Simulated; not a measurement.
# Rb3Sb2Au3: a trial structure relaxed, part 2 of 4

Where does Rb3Sb2Au3 go from the start given, structure reported for this formula (R-3m, No. 166)?

DFT PBE, scalar-relativistic, plane waves, PAW. The steps go on from the part before.

**3. Coarse relaxation**

File input.yaml:

```yaml
crystal:
  lattice:
    - [3.221499637, 1.8599336826, 7.23]
    - [-3.221499637, 1.8599336826, 7.23]
    - [0.0, -3.7198673652, 7.23]
  atoms:
    - { symbol: Rb, position: [0.5, 0.5, 0.5] }
    - { symbol: Rb, position: [0.0813, 0.0813, 0.0813] }
    - { symbol: Rb, position: [0.9187, 0.9187, 0.9187] }
    - { symbol: Sb, position: [0.2471, 0.2471, 0.2471] }
    - { symbol: Sb, position: [0.7529, 0.7529, 0.7529] }
    - { symbol: Au, position: [0.5, 0.5, 0.0] }
    - { symbol: Au, position: [0.0, 0.5, 0.5] }
    - { symbol: Au, position: [0.5, 0.0, 0.5] }
basis:
  ecutwfc: 420
kpoints:
  mp_grid: { grid: [3, 3, 3] }
hamiltonian:
  xc: pbe
scf:
  occupations: { method: gaussian, width: 0.1 }
  lower_state_search: "off"
output:
  forces: true
  stress: true
  eigenvalues: true
relax:
  adjacent_minimum: "off"
  f_tol: 0.04
  max_steps: 70
  cell: { stress_tol: 0.4 }
```

Run with:

```sh
$ dft run input.yaml --threads 1 --pin off --max-ram 2560MiB --backend cpu --events-out ev --progress --plain --runs-dir out
```

What it wrote:

```text
Warning: RAYON_NUM_THREADS=1 ignored (pool sized by the plan → 1); use --threads N
Engine: dft, aarch64-unknown-linux-gnu
Pseudopotentials: kind: paw
Pseudopotential: Rb, paw, valence charge 9, recommended cutoff 420 eV (normal), Rb.paw
Pseudopotential: Sb, paw, valence charge 15, recommended cutoff 420 eV (normal), Sb.paw
Pseudopotential: Au, paw, valence charge 19, recommended cutoff 420 eV (normal), Au.paw
Functional definition: PBE
  parameter kappa = 0.804
  parameter beta = 0.06672455060314922
  exchange = pbe_x(kappa = kappa, mu = beta*pi^2/3)
  correlation = pbe_c(beta = beta)
Crystal: 8 atoms, lattice volume = 259.923 Å³
Basis set: ecut = 420 eV, 5113 PW (Γ), exchange–correlation on 120×120×120 points (8 copies of the dense FFT grid, shifted against one another)
Bands: 69, of which v1, the nominal top of the filled ones, is band 57 counted from 1 (56 counted from 0)
Symmetry: 12 space group operations
Space group: R-3m (ITA 166), of the structure as read, at distance tolerance 6.4e-5 Å
k-points: 6 of 27
Non-local potential: Rb, projectors of the file, l = 0: 3, l = 1: 2, l = 2: 2
Non-local potential: Sb, projectors of the file, l = 0: 2, l = 1: 2, l = 2: 2, l = 3: 2
Non-local potential: Au, projectors of the file, l = 0: 3, l = 1: 2, l = 2: 2, l = 3: 1
PAW form: soft (Blöchl's): semilocal exchange-correlation on the pseudo side does not see the compensation charge
PAW one-centre angular grid: Rb, 110 points (default); XC on 64 Gauss nodes
PAW one-centre angular grid: Sb, 590 points (default); XC on 64 Gauss nodes
PAW one-centre angular grid: Au, 590 points (default); XC on 64 Gauss nodes
Initial density: superposition of atomic densities (neutral atoms: chi_scale 0, normalization atom), corrected by the library's trained network
Initial wavefunctions: pseudopotential atomic-orbital guess
Functional: x = pbe(κ = 0.804, μ = 0.2195149727645171), c = pbe(β = 0.06672455060314922)
SCF iter   1: F=—  HF=-62222.567045 eV  |F-HF|=—  |Δ(HF+E_count)|=         —  Δρ=9.65e-4  dr2=1.34e-3  ethr=1.77e-3  ⟨swp⟩=9.0  Hψ=1773  notcnv=0  defer=3
preconditioner: auto → Resta (q_TF=auto, 2.378 Å⁻¹)  ε∞=4.7  [insulator: Δε(μ)=1.254 eV  Ē_g=9.545 eV  σ=0.100 eV  W_gap=1.00  n_scr=64 (ndim 8)  ℏωp=18.4 eV  f_vac=0.072  D(μ)=0.00/eV (n_scr^D=0)  ε∞_Penn≈4.7]
SCF iter   2: F=—  HF=-62222.571771 eV  |F-HF|=—  |Δ(HF+E_count)|=   4.73e-3  Δρ=6.06e-4  dr2=9.79e-4  ethr=1.18e-6  ⟨swp⟩=3.0  Hψ=1012  notcnv=0  defer=3
SCF iter   3: F=—  HF=-62222.572052 eV  |F-HF|=—  |Δ(HF+E_count)|=   2.82e-4  Δρ=2.23e-4  dr2=1.42e-4  ethr=8.59e-7  ⟨swp⟩=2.0  Hψ=652  notcnv=0  defer=3
SCF iter   4: F=—  HF=-62222.572136 eV  |F-HF|=—  |Δ(HF+E_count)|=   8.35e-5  Δρ=7.27e-5  dr2=2.11e-5  ethr=1.25e-7  ⟨swp⟩=2.0  Hψ=628  notcnv=0  defer=3
SCF iter   5: F=—  HF=-62222.571850 eV  |F-HF|=—  |Δ(HF+E_count)|=   2.86e-4  Δρ=4.23e-5  dr2=6.94e-6  ethr=1.85e-8  ⟨swp⟩=2.0  Hψ=652  notcnv=0  defer=3
SCF iter   6: F=—  HF=-62222.571850 eV  |F-HF|=—  |Δ(HF+E_count)|=   5.21e-7  Δρ=1.86e-5  dr2=2.32e-6  ethr=6.08e-9  ⟨swp⟩=2.0  Hψ=508  notcnv=0  defer=3
SCF iter   7: F=—  HF=-62222.571850 eV  |F-HF|=—  |Δ(HF+E_count)|=   3.65e-7  Δρ=9.24e-6  dr2=4.30e-7  ethr=2.03e-9  ⟨swp⟩=2.0  Hψ=515  notcnv=0  defer=3
SCF iter   8: F=-62222.571850 eV  HF=-62222.571850 eV  |F-HF|=4.71e-8  |Δ(HF+E_count)|=   8.60e-8  Δρ=3.05e-6  dr2=6.35e-8  ethr=8.77e-11  ⟨swp⟩=10.8  Hψ=2080  notcnv=0
SCF 1 converged in 8 iterations: F = -62222.571850 eV  dr2 = 6.35e-8
relax step   1: F+E_penalty+E_count = -62222.57184999 eV  Δ(F+E_penalty+E_count) = +0.000e0 eV  max|allowed force component| = 7.297e-1 eV/Å  Δτ_max = 0.0000 Å  P = +2.618 GPa  Ω = 259.923 Å³  (8 SCF iters, dr2 threshold 1.00e-7 eV, accepted)
Crystal: 8 atoms, lattice volume = 275.375 Å³
Basis set: ecut = 420 eV, 5341 PW (Γ), exchange–correlation on 120×120×120 points (8 copies of the dense FFT grid, shifted against one another)
Initial density: handed on by an earlier stage of this run
Initial wavefunctions: those handed on with the density
iter 1 solved again at ethr=3.05e-4 eV; its pass at ethr=3.10e-3 eV (dr2=3.48e-1 eV) is discarded
SCF iter   1: F=—  HF=-62222.742599 eV  |F-HF|=—  |Δ(HF+E_count)|=         —  Δρ=6.64e-3  dr2=3.62e-1  ethr=3.05e-4  ⟨swp⟩=1.5  Hψ=1944  notcnv=0
preconditioner: auto → Resta (q_TF=auto, 2.355 Å⁻¹)  ε∞=4.6  [insulator: Δε(μ)=1.262 eV  Ē_g=9.405 eV  σ=0.100 eV  W_gap=1.00  n_scr=64 (ndim 8)  ℏωp=17.9 eV  f_vac=0.077  D(μ)=0.00/eV (n_scr^D=0)  ε∞_Penn≈4.6]
SCF iter   2: F=—  HF=-62222.662653 eV  |F-HF|=—  |Δ(HF+E_count)|=   7.99e-2  Δρ=2.49e-3  dr2=2.19e-2  ethr=3.05e-4  ⟨swp⟩=2.5  Hψ=602  notcnv=0
SCF iter   3: F=—  HF=-62222.657279 eV  |F-HF|=—  |Δ(HF+E_count)|=   5.37e-3  Δρ=1.00e-3  dr2=3.45e-3  ethr=1.92e-5  ⟨swp⟩=1.5  Hψ=486  notcnv=0
SCF iter   4: F=—  HF=-62222.656473 eV  |F-HF|=—  |Δ(HF+E_count)|=   8.06e-4  Δρ=2.15e-4  dr2=2.14e-4  ethr=3.03e-6  ⟨swp⟩=2.0  Hψ=724  notcnv=0
SCF iter   5: F=—  HF=-62222.656150 eV  |F-HF|=—  |Δ(HF+E_count)|=   3.23e-4  Δρ=5.05e-5  dr2=1.18e-5  ethr=1.88e-7  ⟨swp⟩=2.0  Hψ=558  notcnv=0
SCF iter   6: F=—  HF=-62222.656151 eV  |F-HF|=—  |Δ(HF+E_count)|=   1.27e-6  Δρ=1.95e-5  dr2=1.43e-6  ethr=1.03e-8  ⟨swp⟩=2.0  Hψ=652  notcnv=0
SCF iter   7: F=-62222.656152 eV  HF=-62222.656152 eV  |F-HF|=1.96e-8  |Δ(HF+E_count)|=   3.12e-7  Δρ=4.60e-6  dr2=1.09e-7  ethr=7.02e-10  ⟨swp⟩=11.7  Hψ=1922  notcnv=0
SCF 2 converged in 7 iterations: F = -62222.656152 eV  dr2 = 1.09e-7
relax step   2: F+E_penalty+E_count = -62222.65615172 eV  Δ(F+E_penalty+E_count) = -8.430e-2 eV  max|allowed force component| = 7.046e-1 eV/Å  Δτ_max = 0.0716 Å  P = -0.500 GPa  Ω = 275.375 Å³  energy of the carried Pulay correction = -2.202e-3 eV  (7 SCF iters, dr2 threshold 8.00e-7 eV, accepted)
Crystal: 8 atoms, lattice volume = 277.729 Å³
Basis set: ecut = 420 eV, 5425 PW (Γ), exchange–correlation on 120×120×120 points (8 copies of the dense FFT grid, shifted against one another)
iter 1 solved again at ethr=1.74e-5 eV; its pass at ethr=3.10e-3 eV (dr2=1.99e-2 eV) is discarded
SCF iter   1: F=—  HF=-62222.718010 eV  |F-HF|=—  |Δ(HF+E_count)|=         —  Δρ=2.83e-3  dr2=2.26e-2  ethr=1.74e-5  ⟨swp⟩=2.0  Hψ=1801  notcnv=0
preconditioner: auto → Resta (q_TF=auto, 2.352 Å⁻¹)  ε∞=4.6  [insulator: Δε(μ)=1.361 eV  Ē_g=9.336 eV  σ=0.100 eV  W_gap=1.00  n_scr=64 (ndim 8)  ℏωp=17.8 eV  f_vac=0.084  D(μ)=0.00/eV (n_scr^D=0)  ε∞_Penn≈4.6]
SCF iter   2: F=—  HF=-62222.712797 eV  |F-HF|=—  |Δ(HF+E_count)|=   5.21e-3  Δρ=1.22e-3  dr2=3.75e-3  ethr=1.74e-5  ⟨swp⟩=2.0  Hψ=680  notcnv=0
SCF iter   3: F=—  HF=-62222.711976 eV  |F-HF|=—  |Δ(HF+E_count)|=   8.20e-4  Δρ=2.87e-4  dr2=3.95e-4  ethr=3.29e-6  ⟨swp⟩=2.0  Hψ=684  notcnv=0
SCF iter   4: F=—  HF=-62222.711589 eV  |F-HF|=—  |Δ(HF+E_count)|=   3.87e-4  Δρ=1.07e-4  dr2=4.32e-5  ethr=3.46e-7  ⟨swp⟩=2.0  Hψ=552  notcnv=0
SCF iter   5: F=—  HF=-62222.711579 eV  |F-HF|=—  |Δ(HF+E_count)|=   1.04e-5  Δρ=3.29e-5  dr2=4.85e-6  ethr=3.79e-8  ⟨swp⟩=2.2  Hψ=631  notcnv=0
SCF iter   6: F=-62222.711580 eV  HF=-62222.711580 eV  |F-HF|=7.20e-8  |Δ(HF+E_count)|=   6.21e-7  Δρ=8.93e-6  dr2=3.38e-7  ethr=7.02e-10  ⟨swp⟩=9.2  Hψ=2095  notcnv=0
SCF 3 converged in 6 iterations: F = -62222.711580 eV  dr2 = 3.38e-7
relax step   3: F+E_penalty+E_count = -62222.71157972 eV  Δ(F+E_penalty+E_count) = -5.543e-2 eV  max|allowed force component| = 1.543e-1 eV/Å  Δτ_max = 0.0662 Å  P = +0.055 GPa  Ω = 277.729 Å³  energy of the carried Pulay correction = -2.527e-3 eV  (6 SCF iters, dr2 threshold 8.00e-7 eV, accepted)
Crystal: 8 atoms, lattice volume = 280.937 Å³
Basis set: ecut = 420 eV, 5461 PW (Γ), exchange–correlation on 120×120×120 points (8 copies of the dense FFT grid, shifted against one another)
iter 1 solved again at ethr=1.26e-5 eV; its pass at ethr=3.10e-3 eV (dr2=1.44e-2 eV) is discarded
SCF iter   1: F=—  HF=-62222.723533 eV  |F-HF|=—  |Δ(HF+E_count)|=         —  Δρ=1.61e-3  dr2=1.48e-2  ethr=1.26e-5  ⟨swp⟩=2.0  Hψ=1978  notcnv=0
preconditioner: auto → Resta (q_TF=auto, 2.348 Å⁻¹)  ε∞=4.6  [insulator: Δε(μ)=1.385 eV  Ē_g=9.330 eV  σ=0.100 eV  W_gap=1.00  n_scr=64 (ndim 8)  ℏωp=17.7 eV  f_vac=0.090  D(μ)=0.00/eV (n_scr^D=0)  ε∞_Penn≈4.6]
SCF iter   2: F=—  HF=-62222.720221 eV  |F-HF|=—  |Δ(HF+E_count)|=   3.31e-3  Δρ=6.76e-4  dr2=1.86e-3  ethr=1.26e-5  ⟨swp⟩=2.0  Hψ=498  notcnv=0
SCF iter   3: F=—  HF=-62222.719710 eV  |F-HF|=—  |Δ(HF+E_count)|=   5.11e-4  Δρ=2.28e-4  dr2=3.13e-4  ethr=1.63e-6  ⟨swp⟩=2.3  Hψ=603  notcnv=0
SCF iter   4: F=—  HF=-62222.719313 eV  |F-HF|=—  |Δ(HF+E_count)|=   3.97e-4  Δρ=6.28e-5  dr2=1.92e-5  ethr=2.74e-7  ⟨swp⟩=2.0  Hψ=578  notcnv=0
SCF iter   5: F=—  HF=-62222.719310 eV  |F-HF|=—  |Δ(HF+E_count)|=   3.69e-6  Δρ=2.03e-5  dr2=1.67e-6  ethr=1.69e-8  ⟨swp⟩=2.0  Hψ=547  notcnv=0
SCF iter   6: F=-62222.719310 eV  HF=-62222.719310 eV  |F-HF|=2.89e-8  |Δ(HF+E_count)|=   3.12e-7  Δρ=5.69e-6  dr2=1.17e-7  ethr=7.02e-10  ⟨swp⟩=8.3  Hψ=1919  notcnv=0
SCF 4 converged in 6 iterations: F = -62222.719310 eV  dr2 = 1.17e-7
relax step   4: F+E_penalty+E_count = -62222.71930987 eV  Δ(F+E_penalty+E_count) = -7.730e-3 eV  max|allowed force component| = 2.224e-2 eV/Å  Δτ_max = 0.0288 Å  P = +0.112 GPa  Ω = 280.937 Å³  energy of the carried Pulay correction = -2.964e-3 eV  (6 SCF iters, dr2 threshold 8.00e-7 eV, accepted)
Initial wavefunctions: pseudopotential atomic-orbital guess (no wavefunctions were taken with the density)
iter 1 solved again at ethr=4.12e-7 eV; its pass at ethr=3.10e-3 eV (dr2=4.69e-4 eV) is discarded
SCF iter   1: F=—  HF=-62222.717640 eV  |F-HF|=—  |Δ(HF+E_count)|=         —  Δρ=2.39e-4  dr2=7.91e-6  ethr=4.12e-7  ⟨swp⟩=3.5  Hψ=2796  notcnv=0
preconditioner: auto → Resta (q_TF=auto, 2.348 Å⁻¹)  ε∞=4.6  [insulator: Δε(μ)=1.372 eV  Ē_g=9.305 eV  σ=0.100 eV  W_gap=1.00  n_scr=64 (ndim 8)  ℏωp=17.7 eV  f_vac=0.090  D(μ)=0.00/eV (n_scr^D=0)  ε∞_Penn≈4.6]
SCF iter   2: F=—  HF=-62222.720695 eV  |F-HF|=—  |Δ(HF+E_count)|=   3.05e-3  Δρ=1.20e-4  dr2=1.65e-6  ethr=6.94e-9  ⟨swp⟩=2.7  Hψ=854  notcnv=0
SCF iter   3: F=—  HF=-62222.721818 eV  |F-HF|=—  |Δ(HF+E_count)|=   1.12e-3  Δρ=1.60e-5  dr2=7.09e-8  ethr=1.45e-9  ⟨swp⟩=2.0  Hψ=756  notcnv=0
SCF iter   4: F=—  HF=-62222.721837 eV  |F-HF|=—  |Δ(HF+E_count)|=   1.92e-5  Δρ=1.70e-6  dr2=8.44e-9  ethr=6.22e-11  ⟨swp⟩=2.0  Hψ=606  notcnv=0
SCF iter   5: F=-62222.721837 eV  HF=-62222.721837 eV  |F-HF|=8.08e-10  |Δ(HF+E_count)|=   1.91e-8  Δρ=5.42e-7  dr2=2.23e-9  ethr=4.49e-12  ⟨swp⟩=7.7  Hψ=1652  notcnv=0
SCF 5 converged in 5 iterations: F = -62222.721837 eV  dr2 = 2.23e-9
relax step   5: F+E_penalty+E_count = -62222.72183681 eV  Δ(F+E_penalty+E_count) = -2.527e-3 eV  max|allowed force component| = 2.137e-2 eV/Å  Δτ_max = 0.0000 Å  P = +0.105 GPa  Ω = 280.937 Å³  stress off target by 1.70e-1 GPa  SCF on the basis re-selected at this cell (its energy is not comparable with the rows above)  (5 SCF iters)
basis re-selected at this cell: Δ(F+E_penalty+E_count) = -2.527e-3 eV, ΔP = -0.007 GPa vs the last step (what re-selecting the basis moved, of the pressure what is left beyond the Pulay correction that the steps carried, after the strain that the cell walked since its last selection, with what the two solves' SCF thresholds leave and, on support functions, any second-order correction that the steps lacked; it is no measure of the basis error at this ecutwfc). This SCF's stress stands 1.70e-1 GPa from its target on what of the cell is left free (relax.cell.stress_tol is 4.00e-1 GPa) and its largest allowed force component is 2.14e-2 eV/Å (relax.f_tol is 4.00e-2 eV/Å): within both
SCF converged after 5 iterations
Free energy (F): -62222.721837 eV
Harris-Foulkes:  -62222.721837 eV  (|F-HF|=8.08e-10)
Internal energy: -62222.721837 eV  (E = F + TS)
E sigma→0 (E₀):  -62222.721837 eV
Fermi energy:    7.863058 eV
--- Per-component energies (eV) ---
  E_band       = -1887.023488
  E_kinetic    = 2809.584600
  E_local      = -17144.257207  (includes V_loc(G=0)·N_el)
  E_nonlocal   = 1466.232245
  E_hartree    = 7301.566799
  E_xc         = -1353.012917
  E_vxc        = -1429.024279  (∫ρ·V_xc dr)
  E_paw        = -46128.531842  (= ΣΔE_a)
  E_vpaw       = -2192.702298  (= ΣTr[D̂ρ^β])
  E_aug_tail   = 0.004238  (compensation charges beyond the density's cutoff)
  E_ewald      = -9174.307753
  E_smearing   = -0.000000  (= −TS)
  E_closure    = -0.000000  (closes the sum)
  Σ components = -62222.721837   (vs F -62222.721837, Δ=0.00e0)
--- Forces (eV/Å), atoms counted from 1 ---
  atom   1  Rb     0.00000000    -0.00000000     0.00000000
  atom   2  Rb     0.00000000    -0.00000000     0.00450536
  atom   3  Rb    -0.00000000     0.00000000    -0.00450536
  atom   4  Sb    -0.00000000    -0.00000000    -0.02137157
  atom   5  Sb     0.00000000     0.00000000     0.02137157
  atom   6  Au    -0.00000000    -0.00000000     0.00000000
  atom   7  Au     0.00000000     0.00000000    -0.00000000
  atom   8  Au    -0.00000000     0.00000000    -0.00000000
  max |Σ_I F_I| component: 1.85e-17 eV/Å
--- Stress (GPa, compression-positive) ---
        0.169595       0.000000       0.000000
        0.000000       0.169595       0.000000
        0.000000       0.000000      -0.024911
  P = ⅓ Tr σ = 0.1048 GPa (1.048 kbar)
--- Band table (eV; the first three rows and the last of 6) ---
  k-point 0: bands = ["-97.2857", "-97.2852", "-97.2852", "-48.8935", "-48.8811", "-48.8811", "-48.6810", "-48.6810", "-48.6717", "-48.6477", "-48.6343", "-48.6343", "-20.5725", "-20.5725", "-20.5644", "-20.5644", "-20.5554", "-20.5542", "-20.5459", "-20.5459", "-20.5453", "-20.5453", "-20.4421", "-19.9805", "-19.9367", "-4.5704", "-4.5704", "-4.4809", "-4.4125", "-4.0857", "-4.0857", "-4.0483", "-4.0483", "-3.9235", "-2.1991", "-0.9223", "2.6091", "2.6857", "2.6857", "3.3690", "3.5823", "3.5823", "3.8799", "4.0969", "4.0969", "4.3843", "4.3843", "4.4413", "4.6572", "4.6572", "4.8377", "5.2618", "6.2563", "6.3078", "6.3078", "6.6670", "6.6670", "8.7538", "9.0974", "9.3320", "9.3320", "9.4048", "9.4048", "11.7426", "12.1982", "12.1982", "12.5895", "12.5895", "13.3674"]
  k-point 1: bands = ["-97.2856", "-97.2853", "-97.2852", "-48.8908", "-48.8836", "-48.8811", "-48.6808", "-48.6789", "-48.6737", "-48.6450", "-48.6374", "-48.6345", "-20.5723", "-20.5708", "-20.5663", "-20.5645", "-20.5551", "-20.5542", "-20.5461", "-20.5457", "-20.5455", "-20.5454", "-20.4416", "-19.9802", "-19.9371", "-4.5958", "-4.5766", "-4.4891", "-4.3777", "-4.1436", "-4.1024", "-4.0389", "-4.0312", "-3.9296", "-1.8964", "-1.2113", "2.8684", "2.9104", "3.0538", "3.5967", "3.6709", "3.7043", "3.9598", "4.0097", "4.0667", "4.1470", "4.2359", "4.3969", "4.4098", "4.5746", "4.6012", "4.7638", "5.0509", "6.1676", "6.3485", "6.6481", "6.6869", "9.1692", "9.9832", "10.0776", "10.1773", "10.4184", "10.4646", "10.9442", "11.8193", "11.8786", "12.2878", "12.3018", "12.5100"]
  k-point 2: bands = ["-97.2856", "-97.2853", "-97.2852", "-48.8908", "-48.8836", "-48.8811", "-48.6808", "-48.6789", "-48.6737", "-48.6450", "-48.6374", "-48.6345", "-20.5724", "-20.5707", "-20.5664", "-20.5644", "-20.5550", "-20.5542", "-20.5459", "-20.5457", "-20.5457", "-20.5454", "-20.4416", "-19.9797", "-19.9375", "-4.5847", "-4.5795", "-4.4929", "-4.3931", "-4.1284", "-4.0929", "-4.0478", "-4.0382", "-3.9310", "-1.8852", "-1.2118", "2.8149", "2.9100", "3.0764", "3.5651", "3.7028", "3.7044", "3.9352", "4.0295", "4.0564", "4.1459", "4.2410", "4.3956", "4.4015", "4.5190", "4.6020", "4.7658", "4.9239", "6.3298", "6.6342", "6.8334", "6.9287", "8.6548", "9.1963", "9.4680", "10.1508", "10.4381", "10.5060", "11.4819", "11.7869", "12.0937", "12.1380", "12.4846", "12.6783"]
  k-point 5: bands = ["-97.2856", "-97.2853", "-97.2852", "-48.8908", "-48.8836", "-48.8811", "-48.6808", "-48.6789", "-48.6737", "-48.6450", "-48.6374", "-48.6345", "-20.5723", "-20.5708", "-20.5663", "-20.5645", "-20.5553", "-20.5539", "-20.5461", "-20.5457", "-20.5455", "-20.5454", "-20.4416", "-19.9794", "-19.9379", "-4.5869", "-4.5777", "-4.4947", "-4.3879", "-4.1234", "-4.1069", "-4.0538", "-4.0258", "-3.9352", "-1.8643", "-1.2314", "2.8601", "2.9174", "3.0069", "3.6004", "3.7012", "3.7258", "3.9653", "3.9984", "4.0843", "4.1481", "4.2410", "4.3762", "4.4017", "4.5182", "4.6021", "4.7645", "4.9284", "6.3182", "6.4409", "6.6906", "7.1046", "8.8155", "9.1264", "9.7539", "10.1498", "10.5109", "10.5841", "11.3123", "11.4444", "11.7468", "12.5064", "12.5125", "12.7366"]
--- Relaxed structure (4 steps of the walk, 4 accepted, 1 SCFs on fresh bases) ---
  F+E_penalty+E_count = -62222.72183681 eV   max|allowed force component| = 2.137e-2 eV/Å   (the final SCF, on the basis selected at the relaxed cell)
  cell:  # Å, volume = 280.9369 Å³
    - [3.321415894474743, 1.9176203607656945, 7.35142763203813]
    - [-3.321415894474743, 1.9176203607656945, 7.35142763203813]
    - [1.279233488939912e-17, -3.83524072153139, 7.35142763203813]
  atoms:
    - { symbol: Rb, position: [0.49999999999999994, 0.49999999999999994, 0.49999999999999994] }
    - { symbol: Rb, position: [0.08169468375708062, 0.08169468375708062, 0.08169468375708062] }
    - { symbol: Rb, position: [0.9183053162429193, 0.9183053162429193, 0.9183053162429193] }
    - { symbol: Sb, position: [0.24817480326626185, 0.24817480326626185, 0.24817480326626185] }
    - { symbol: Sb, position: [0.751825196733738, 0.751825196733738, 0.7518251967337379] }
    - { symbol: Au, position: [0.49999999999999994, 0.49999999999999994, 0.0] }
    - { symbol: Au, position: [0.0, 0.49999999999999994, 0.49999999999999994] }
    - { symbol: Au, position: [0.49999999999999994, 0.0, 0.49999999999999994] }
```

Run time: 32 s. Hardware: 1 thread of Arm Neoverse V2, shared host; peak memory 0.61 GiB.

The steps of the relaxation:

| step | energy from step 1 (eV/cell) | largest force component (eV/Å) | pressure (GPa) | volume (Å³) |
| --- | --- | --- | --- | --- |
| 1 | 0.0000 | 0.7297 | 2.62 | 259.92 |
| 2 | -0.0843 | 0.7046 | -0.50 | 275.37 |
| 3 | -0.1397 | 0.1543 | 0.06 | 277.73 |
| 4 | -0.1475 | 0.0222 | 0.11 | 280.94 |
| 5 | -0.1500 | 0.0214 | 0.10 | 280.94 |

Step 1 is the start. Step 5 repeats the geometry before it on a plane-wave basis chosen anew for that cell, so its energy need not be comparable with the rows above.

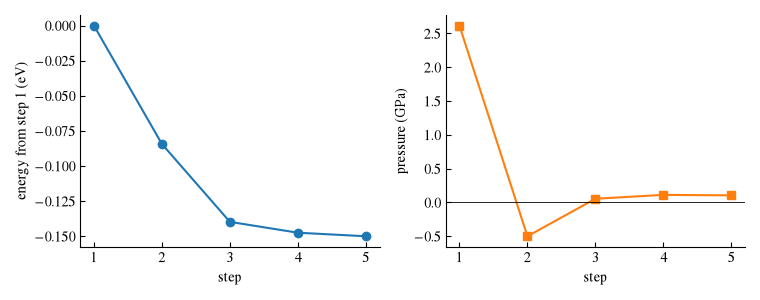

Energy and pressure along the relaxation.

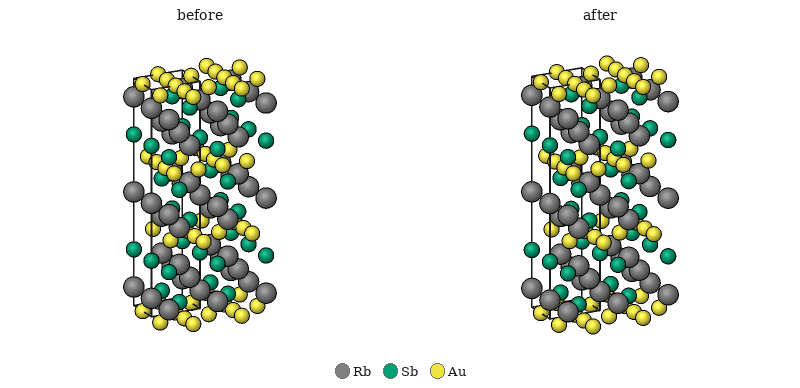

Before and after, at one scale.

Lengths and angles in the start's conventional setting:

|  | before | after | change |
| --- | --- | --- | --- |
| a (Å) | 6.443 | 6.643 | +3.1 % |
| b (Å) | 6.443 | 6.643 | +3.1 % |
| c (Å) | 21.690 | 22.054 | +1.7 % |
| volume (Å³/atom) | 32.49 | 35.12 | +8.1 % |
| shortest distance (Å) | 2.638 | 2.684 | +1.8 % |
| space group (0.01 Å) | R-3m | R-3m | same |

The run keeps the 12 symmetry operations of the start, so it could not have lowered the symmetry.

(Part 2 of 4 ends here.)
